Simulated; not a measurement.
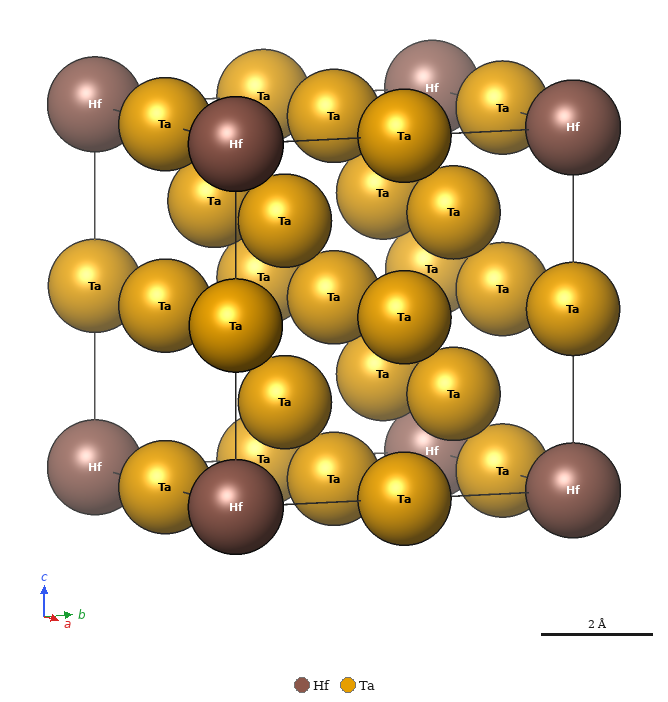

Fig. 1: The starting structure (spheres-only view of the cell of the calculation, seen slightly off an axis). An atom can appear more than once, as a periodic image.

## Geometry relaxation, with input and output: HfTa₁₄ (part 1 of 3)

The run: geometry relaxation of HfTa₁₄ (defect cell, 15 atoms in the cell). Method and program: DFT PBE, scalar-relativistic, plane waves, PAW, no spin polarisation.

The structure derives from a Materials Project entry. It belongs to a series of runs on one base structure; here: Hf on a Ta site beside a Ta vacancy, charge +0, atoms relaxed.

**The program's output**
```
Engine: dft, x86_64-unknown-linux-gnu
Pseudopotentials: kind: paw
Pseudopotential: Hf, paw, valence charge 26, recommended cutoff 420 eV (normal), Hf.paw
Pseudopotential: Ta, paw, valence charge 13, recommended cutoff 420 eV (normal), Ta.paw
Functional definition: PBE
  parameter kappa = 0.804
  parameter beta = 0.06672455060314922
  exchange = pbe_x(kappa = kappa, mu = beta*pi^2/3)
  correlation = pbe_c(beta = beta)
Crystal: 15 atoms, lattice volume = 292.507 Å³
Basis set: ecut = 420 eV, 5743 PW (Γ), exchange–correlation on 90×90×90 points (8 copies of the dense FFT grid, shifted against one another)
Bands: 125, of which v1, the nominal top of the filled ones, is band 104 counted from 1 (103 counted from 0)
Symmetry: 6 space group operations
Space group: R3m (ITA 160), of the structure as read, at distance tolerance 6.6e-5 Å
k-points: 10 of 64 (time reversal used)
Non-local potential: Hf, projectors of the file, l = 0: 3, l = 1: 2, l = 2: 2, l = 3: 3
Non-local potential: Ta, projectors of the file, l = 0: 3, l = 1: 2, l = 2: 2, l = 3: 1
PAW form: soft (Blöchl's): semilocal exchange-correlation on the pseudo side does not see the compensation charge
PAW one-centre angular grid: Hf, 590 points (default); XC on 64 Gauss nodes
PAW one-centre angular grid: Ta, 590 points (default); XC on 64 Gauss nodes
Initial density: superposition of atomic densities (neutral atoms: chi_scale 0, normalization atom), corrected by the library's trained network
Initial wavefunctions: pseudopotential atomic-orbital guess
Functional: x = pbe(κ = 0.804, μ = 0.2195149727645171), c = pbe(β = 0.06672455060314922)
SCF iter   1: F=—  HF=-154769.578298 eV  |F-HF|=—  |Δ(HF+E_count)|=         —  Δρ=8.60e-3  dr2=8.50e-1  ethr=1.77e-3  ⟨swp⟩=5.9  Hψ=4850  notcnv=0  defer=9
preconditioner: auto → Kerker (q_TF=auto, 2.578 Å⁻¹)  [metal: Δε(μ)=0.057 eV  Ē_g=5.346 eV  σ=0.100 eV  W_gap=0.31  n_scr=80 (ndim 8)  ℏωp=20.4 eV  f_vac=0.001  D(μ)=19.47/eV (n_scr^D=202)]
SCF iter   2: F=—  HF=-154769.504221 eV  |F-HF|=—  |Δ(HF+E_count)|=   7.41e-2  Δρ=4.23e-3  dr2=1.78e-1  ethr=4.09e-4  ⟨swp⟩=1.1  Hψ=1441  notcnv=0  defer=9
SCF iter   3: F=—  HF=-154769.480742 eV  |F-HF|=—  |Δ(HF+E_count)|=   2.35e-2  Δρ=8.44e-4  dr2=4.80e-3  ethr=8.55e-5  ⟨swp⟩=2.0  Hψ=1421  notcnv=0  defer=9
SCF iter   4: F=—  HF=-154769.479900 eV  |F-HF|=—  |Δ(HF+E_count)|=   8.42e-4  Δρ=2.53e-4  dr2=6.41e-4  ethr=2.31e-6  ⟨swp⟩=2.0  Hψ=1671  notcnv=0  defer=9
SCF iter   5: F=—  HF=-154769.479892 eV  |F-HF|=—  |Δ(HF+E_count)|=   8.06e-6  Δρ=1.85e-4  dr2=2.06e-4  ethr=3.08e-7  ⟨swp⟩=2.2  Hψ=2074  notcnv=0  defer=9
SCF iter   6: F=—  HF=-154769.479766 eV  |F-HF|=—  |Δ(HF+E_count)|=   1.26e-4  Δρ=8.43e-5  dr2=3.90e-5  ethr=9.91e-8  ⟨swp⟩=2.0  Hψ=2040  notcnv=0  defer=9
SCF iter   7: F=-154769.479770 eV  HF=-154769.479770 eV  |F-HF|=5.85e-7  |Δ(HF+E_count)|=   3.30e-6  Δρ=2.01e-5  dr2=1.33e-6  ethr=4.81e-9  ⟨swp⟩=19.7  Hψ=12110  notcnv=0
SCF 1 converged in 7 iterations: F = -154769.479770 eV  dr2 = 1.33e-6
  greatest PAW one-centre occupation: 1.000 electrons in one spin orbital (limit 2), on the Ta atom at site 9 (counted from 0), in its partial waves of l = 0
relax step   1: F+E_penalty+E_count = -154769.47977034 eV  Δ(F+E_penalty+E_count) = +0.000e0 eV  max|allowed force component| = 3.764e-1 eV/Å  Δτ_max = 0.0000 Å  (7 SCF iters, dr2 threshold 1.00e-5 eV, accepted)
Initial density: handed on by an earlier stage of this run
Initial wavefunctions: those handed on with the density
SCF iter   1: F=—  HF=-154770.176605 eV  |F-HF|=—  |Δ(HF+E_count)|=         —  Δρ=2.58e-2  dr2=1.28e1  ethr=3.10e-3  ⟨swp⟩=5.0  Hψ=2755  notcnv=0  defer=93
preconditioner: auto → Kerker (q_TF=auto, 2.578 Å⁻¹)  [metal: Δε(μ)=0.039 eV  Ē_g=5.325 eV  σ=0.100 eV  W_gap=0.21  n_scr=80 (ndim 8)  ℏωp=20.4 eV  f_vac=0.001  D(μ)=21.01/eV (n_scr^D=250)]
SCF iter   2: F=—  HF=-154769.331107 eV  |F-HF|=—  |Δ(HF+E_count)|=   8.45e-1  Δρ=1.29e-2  dr2=3.27e0  ethr=3.10e-3  ⟨swp⟩=1.7  Hψ=1462  notcnv=0  defer=111
SCF iter   3: F=—  HF=-154769.045557 eV  |F-HF|=—  |Δ(HF+E_count)|=   2.86e-1  Δρ=2.29e-3  dr2=1.93e-2  ethr=1.57e-3  ⟨swp⟩=3.0  Hψ=1507  notcnv=0  defer=115
SCF iter   4: F=—  HF=-154769.040132 eV  |F-HF|=—  |Δ(HF+E_count)|=   5.42e-3  Δρ=1.51e-3  dr2=8.25e-3  ethr=9.26e-6  ⟨swp⟩=2.0  Hψ=2067  notcnv=0  defer=115
SCF iter   5: F=—  HF=-154769.037110 eV  |F-HF|=—  |Δ(HF+E_count)|=   3.02e-3  Δρ=5.29e-4  dr2=1.19e-3  ethr=3.97e-6  ⟨swp⟩=2.0  Hψ=1715  notcnv=0  defer=115
SCF iter   6: F=—  HF=-154769.036944 eV  |F-HF|=—  |Δ(HF+E_count)|=   1.66e-4  Δρ=1.49e-4  dr2=1.08e-4  ethr=5.74e-7  ⟨swp⟩=2.0  Hψ=1434  notcnv=0  defer=115
SCF iter   7: F=-154769.036926 eV  HF=-154769.036930 eV  |F-HF|=4.33e-6  |Δ(HF+E_count)|=   1.39e-5  Δρ=3.89e-5  dr2=7.76e-6  ethr=4.26e-9  ⟨swp⟩=19.8  Hψ=11462  notcnv=0
SCF 2 converged in 7 iterations: F = -154769.036926 eV  dr2 = 7.76e-6
  greatest PAW one-centre occupation: 1.000 electrons in one spin orbital (limit 2), on the Ta atom at site 10 (counted from 0), in its partial waves of l = 0
relax step   2: F+E_penalty+E_count = -154769.03692590 eV  Δ(F+E_penalty+E_count) = +4.428e-1 eV  max|allowed force component| = 1.064e0 eV/Å  Δτ_max = 0.1950 Å  (7 SCF iters, dr2 threshold 8.85e-6 eV, rejected (line search))
SCF iter   1: F=—  HF=-154770.253617 eV  |F-HF|=—  |Δ(HF+E_count)|=         —  Δρ=2.04e-2  dr2=8.24e0  ethr=3.10e-3  ⟨swp⟩=5.2  Hψ=2479  notcnv=0  defer=91
preconditioner: auto → Kerker (q_TF=auto, 2.578 Å⁻¹)  [metal: Δε(μ)=0.031 eV  Ē_g=5.466 eV  σ=0.100 eV  W_gap=0.17  n_scr=80 (ndim 8)  ℏωp=20.4 eV  f_vac=0.002  D(μ)=20.76/eV (n_scr^D=250)]
SCF iter   2: F=—  HF=-154769.756668 eV  |F-HF|=—  |Δ(HF+E_count)|=   4.97e-1  Δρ=9.85e-3  dr2=1.90e0  ethr=3.10e-3  ⟨swp⟩=1.1  Hψ=1442  notcnv=0  defer=93
SCF iter   3: F=—  HF=-154769.604846 eV  |F-HF|=—  |Δ(HF+E_count)|=   1.52e-1  Δρ=1.86e-3  dr2=1.44e-2  ethr=9.16e-4  ⟨swp⟩=3.0  Hψ=1456  notcnv=0  defer=114
SCF iter   4: F=—  HF=-154769.602194 eV  |F-HF|=—  |Δ(HF+E_count)|=   2.65e-3  Δρ=1.15e-3  dr2=3.75e-3  ethr=6.95e-6  ⟨swp⟩=2.1  Hψ=2042  notcnv=0  defer=114
SCF iter   5: F=—  HF=-154769.600557 eV  |F-HF|=—  |Δ(HF+E_count)|=   1.64e-3  Δρ=4.66e-4  dr2=7.80e-4  ethr=1.80e-6  ⟨swp⟩=2.0  Hψ=2023  notcnv=0  defer=114
SCF iter   6: F=—  HF=-154769.600436 eV  |F-HF|=—  |Δ(HF+E_count)|=   1.21e-4  Δρ=1.49e-4  dr2=9.02e-5  ethr=3.75e-7  ⟨swp⟩=2.0  Hψ=1403  notcnv=0  defer=114
SCF iter   7: F=—  HF=-154769.600144 eV  |F-HF|=—  |Δ(HF+E_count)|=   2.93e-4  Δρ=3.07e-5  dr2=5.02e-6  ethr=4.33e-8  ⟨swp⟩=2.2  Hψ=2127  notcnv=0  defer=116
SCF iter   8: F=—  HF=-154769.600143 eV  |F-HF|=—  |Δ(HF+E_count)|=   6.42e-7  Δρ=6.96e-6  dr2=3.86e-7  ethr=2.41e-9  ⟨swp⟩=2.0  Hψ=2042  notcnv=0  defer=116
SCF iter   9: F=-154769.600143 eV  HF=-154769.600143 eV  |F-HF|=3.39e-8  |Δ(HF+E_count)|=   3.54e-8  Δρ=3.17e-6  dr2=7.62e-8  ethr=4.81e-11  ⟨swp⟩=19.4  Hψ=9399  notcnv=0
SCF 3 converged in 9 iterations: F = -154769.600143 eV  dr2 = 7.62e-8
relax step   3: F+E_penalty+E_count = -154769.60014288 eV  Δ(F+E_penalty+E_count) = -1.204e-1 eV  max|allowed force component| = 1.509e-1 eV/Å  Δτ_max = 0.0956 Å  (9 SCF iters, accepted)
iter 1 solved again at ethr=4.09e-5 eV; its pass at ethr=3.10e-3 eV (dr2=8.51e-2 eV) is discarded
SCF iter   1: F=—  HF=-154769.636535 eV  |F-HF|=—  |Δ(HF+E_count)|=         —  Δρ=3.24e-3  dr2=7.95e-2  ethr=4.09e-5  ⟨swp⟩=2.2  Hψ=3297  notcnv=0  defer=116
preconditioner: auto → Kerker (q_TF=auto, 2.578 Å⁻¹)  [metal: Δε(μ)=0.055 eV  Ē_g=5.361 eV  σ=0.100 eV  W_gap=0.29  n_scr=80 (ndim 8)  ℏωp=20.4 eV  f_vac=0.002  D(μ)=20.46/eV (n_scr^D=250)]
SCF iter   2: F=—  HF=-154769.628314 eV  |F-HF|=—  |Δ(HF+E_count)|=   8.22e-3  Δρ=1.82e-3  dr2=2.37e-2  ethr=3.82e-5  ⟨swp⟩=1.1  Hψ=1135  notcnv=0  defer=116
SCF iter   3: F=—  HF=-154769.624652 eV  |F-HF|=—  |Δ(HF+E_count)|=   3.66e-3  Δρ=2.82e-4  dr2=3.37e-4  ethr=1.14e-5  ⟨swp⟩=2.0  Hψ=1607  notcnv=0  defer=116
SCF iter   4: F=—  HF=-154769.624333 eV  |F-HF|=—  |Δ(HF+E_count)|=   3.19e-4  Δρ=1.80e-4  dr2=9.70e-5  ethr=1.62e-7  ⟨swp⟩=2.1  Hψ=2088  notcnv=0  defer=116
SCF iter   5: F=—  HF=-154769.624254 eV  |F-HF|=—  |Δ(HF+E_count)|=   7.89e-5  Δρ=5.28e-5  dr2=7.16e-6  ethr=4.66e-8  ⟨swp⟩=2.0  Hψ=2032  notcnv=0  defer=116
SCF iter   6: F=-154769.624253 eV  HF=-154769.624254 eV  |F-HF|=1.82e-7  |Δ(HF+E_count)|=   8.86e-8  Δρ=1.09e-5  dr2=4.96e-7  ethr=6.84e-10  ⟨swp⟩=19.3  Hψ=11680  notcnv=0
SCF 4 converged in 6 iterations: F = -154769.624253 eV  dr2 = 4.96e-7
relax step   4: F+E_penalty+E_count = -154769.62425333 eV  Δ(F+E_penalty+E_count) = -2.411e-2 eV  max|allowed force component| = 9.165e-2 eV/Å  Δτ_max = 0.0806 Å  (6 SCF iters, dr2 threshold 1.42e-6 eV, accepted)
SCF iter   1: F=—  HF=-154769.696152 eV  |F-HF|=—  |Δ(HF+E_count)|=         —  Δρ=6.01e-3  dr2=2.78e-1  ethr=1.06e-3  ⟨swp⟩=4.3  Hψ=2211  notcnv=0  defer=118
preconditioner: auto → Kerker (q_TF=auto, 2.578 Å⁻¹)  [metal: Δε(μ)=0.015 eV  Ē_g=5.379 eV  σ=0.100 eV  W_gap=0.08  n_scr=80 (ndim 8)  ℏωp=20.4 eV  f_vac=0.001  D(μ)=18.70/eV (n_scr^D=178)]
SCF iter   2: F=—  HF=-154769.660877 eV  |F-HF|=—  |Δ(HF+E_count)|=   3.53e-2  Δρ=3.31e-3  dr2=7.64e-2  ethr=1.34e-4  ⟨swp⟩=1.1  Hψ=1441  notcnv=0  defer=118
SCF iter   3: F=—  HF=-154769.645488 eV  |F-HF|=—  |Δ(HF+E_count)|=   1.54e-2  Δρ=9.90e-4  dr2=9.63e-3  ethr=3.67e-5  ⟨swp⟩=2.0  Hψ=1616  notcnv=0  defer=118
SCF iter   4: F=—  HF=-154769.644213 eV  |F-HF|=—  |Δ(HF+E_count)|=   1.27e-3  Δρ=2.54e-4  dr2=2.74e-4  ethr=4.63e-6  ⟨swp⟩=2.0  Hψ=1480  notcnv=0  defer=118
SCF iter   5: F=—  HF=-154769.643944 eV  |F-HF|=—  |Δ(HF+E_count)|=   2.70e-4  Δρ=1.25e-4  dr2=7.97e-5  ethr=1.32e-7  ⟨swp⟩=2.0  Hψ=2068  notcnv=0  defer=118
SCF iter   6: F=—  HF=-154769.643897 eV  |F-HF|=—  |Δ(HF+E_count)|=   4.67e-5  Δρ=5.11e-5  dr2=1.09e-5  ethr=3.83e-8  ⟨swp⟩=2.0  Hψ=2056  notcnv=0  defer=118
SCF iter   7: F=—  HF=-154769.643896 eV  |F-HF|=—  |Δ(HF+E_count)|=   1.11e-6  Δρ=2.12e-5  dr2=4.07e-6  ethr=5.25e-9  ⟨swp⟩=2.0  Hψ=1607  notcnv=0  defer=118
SCF iter   8: F=-154769.643895 eV  HF=-154769.643895 eV  |F-HF|=1.50e-7  |Δ(HF+E_count)|=   3.21e-7  Δρ=7.38e-6  dr2=3.89e-7  ethr=6.49e-10  ⟨swp⟩=17.3  Hψ=10103  notcnv=0
SCF 5 converged in 8 iterations: F = -154769.643895 eV  dr2 = 3.89e-7
relax step   5: F+E_penalty+E_count = -154769.64389528 eV  Δ(F+E_penalty+E_count) = -1.964e-2 eV  max|allowed force component| = 5.362e-2 eV/Å  Δτ_max = 0.1321 Å  (8 SCF iters, dr2 threshold 1.35e-6 eV, accepted)
SCF iter   1: F=—  HF=-154769.647779 eV  |F-HF|=—  |Δ(HF+E_count)|=         —  Δρ=1.29e-3  dr2=1.61e-2  ethr=5.97e-5  ⟨swp⟩=2.0  Hψ=1960  notcnv=0  defer=106
preconditioner: auto → Kerker (q_TF=auto, 2.578 Å⁻¹)  [metal: Δε(μ)=0.038 eV  Ē_g=5.378 eV  σ=0.100 eV  W_gap=0.21  n_scr=80 (ndim 8)  ℏωp=20.4 eV  f_vac=0.001  D(μ)=19.24/eV (n_scr^D=202)]
SCF iter   2: F=—  HF=-154769.646082 eV  |F-HF|=—  |Δ(HF+E_count)|=   1.70e-3  Δρ=6.63e-4  dr2=3.20e-3  ethr=7.75e-6  ⟨swp⟩=1.0  Hψ=1440  notcnv=0  defer=106
SCF iter   3: F=—  HF=-154769.645504 eV  |F-HF|=—  |Δ(HF+E_count)|=   5.77e-4  Δρ=2.17e-4  dr2=4.54e-4  ethr=1.54e-6  ⟨swp⟩=2.0  Hψ=1601  notcnv=0  defer=106
SCF iter   4: F=—  HF=-154769.645208 eV  |F-HF|=—  |Δ(HF+E_count)|=   2.96e-4  Δρ=8.32e-5  dr2=3.05e-5  ethr=2.18e-7  ⟨swp⟩=2.0  Hψ=2037  notcnv=0  defer=106
SCF iter   5: F=—  HF=-154769.645193 eV  |F-HF|=—  |Δ(HF+E_count)|=   1.49e-5  Δρ=3.40e-5  dr2=2.81e-6  ethr=1.47e-8  ⟨swp⟩=2.0  Hψ=2043  notcnv=0  defer=106
SCF iter   6: F=-154769.645192 eV  HF=-154769.645193 eV  |F-HF|=1.53e-7  |Δ(HF+E_count)|=   7.21e-7  Δρ=1.14e-5  dr2=4.62e-7  ethr=4.73e-10  ⟨swp⟩=17.3  Hψ=11297  notcnv=0
SCF 6 converged in 6 iterations: F = -154769.645192 eV  dr2 = 4.62e-7
relax step   6: F+E_penalty+E_count = -154769.64519245 eV  Δ(F+E_penalty+E_count) = -1.297e-3 eV  max|allowed force component| = 1.737e-2 eV/Å  Δτ_max = 0.0266 Å  (6 SCF iters, dr2 threshold 9.84e-7 eV, accepted)
iter 1 solved again at ethr=2.23e-10 eV; its pass at ethr=3.10e-3 eV (dr2=4.65e-7 eV) is discarded
SCF iter   1: F=—  HF=-154769.645243 eV  |F-HF|=—  |Δ(HF+E_count)|=         —  Δρ=1.14e-5  dr2=4.64e-7  ethr=2.23e-10  ⟨swp⟩=1.0  Hψ=2960  notcnv=0
preconditioner: auto → Kerker (q_TF=auto, 2.578 Å⁻¹)  [metal: Δε(μ)=0.038 eV  Ē_g=5.373 eV  σ=0.100 eV  W_gap=0.21  n_scr=80 (ndim 8)  ℏωp=20.4 eV  f_vac=0.001  D(μ)=19.27/eV (n_scr^D=202)]
SCF iter   2: F=—  HF=-154769.645193 eV  |F-HF|=—  |Δ(HF+E_count)|=   5.06e-5  Δρ=7.44e-6  dr2=1.85e-7  ethr=2.23e-10  ⟨swp⟩=2.5  Hψ=1774  notcnv=0
SCF iter   3: F=-154769.645193 eV  HF=-154769.645193 eV  |F-HF|=3.93e-8  |Δ(HF+E_count)|=   1.21e-8  Δρ=2.50e-6  dr2=4.30e-8  ethr=4.81e-11  ⟨swp⟩=8.9  Hψ=7469  notcnv=0
SCF 7 converged in 3 iterations: F = -154769.645193 eV  dr2 = 4.30e-8
  greatest PAW one-centre occupation: 1.000 electrons in one spin orbital (limit 2), on the Ta atom at site 6 (counted from 0), in its partial waves of l = 0
relax step   7: F+E_penalty+E_count = -154769.64519258 eV  Δ(F+E_penalty+E_count) = -1.233e-7 eV  max|allowed force component| = 1.734e-2 eV/Å  Δτ_max = 0.0000 Å  (3 SCF iters, accepted)
```

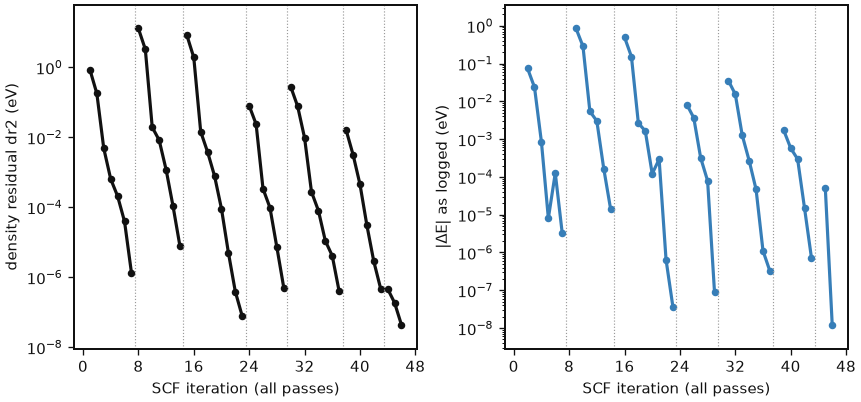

Fig. 2: Convergence of the self-consistent field: density residual dr2 and size of the energy change against the SCF iteration. The dotted lines part the SCF passes of the relaxation: geometry steps, rejected trials and re-solves on a re-selected basis. The 7 passes take 3 to 9 iterations each, 46 in all.

A run of the PBE relaxation behind this (15 atoms in its input) took 45 s of wall time on 4 threads of Intel Xeon Platinum 8559C (Emerald Rapids), with a peak memory of 1.1 GiB. Command: `dft run input.yaml --threads 4 --pin off --max-ram 8192MiB --backend cpu --events-out ev --progress --plain --runs-dir out`. The host was shared with other jobs. The program was a development build.
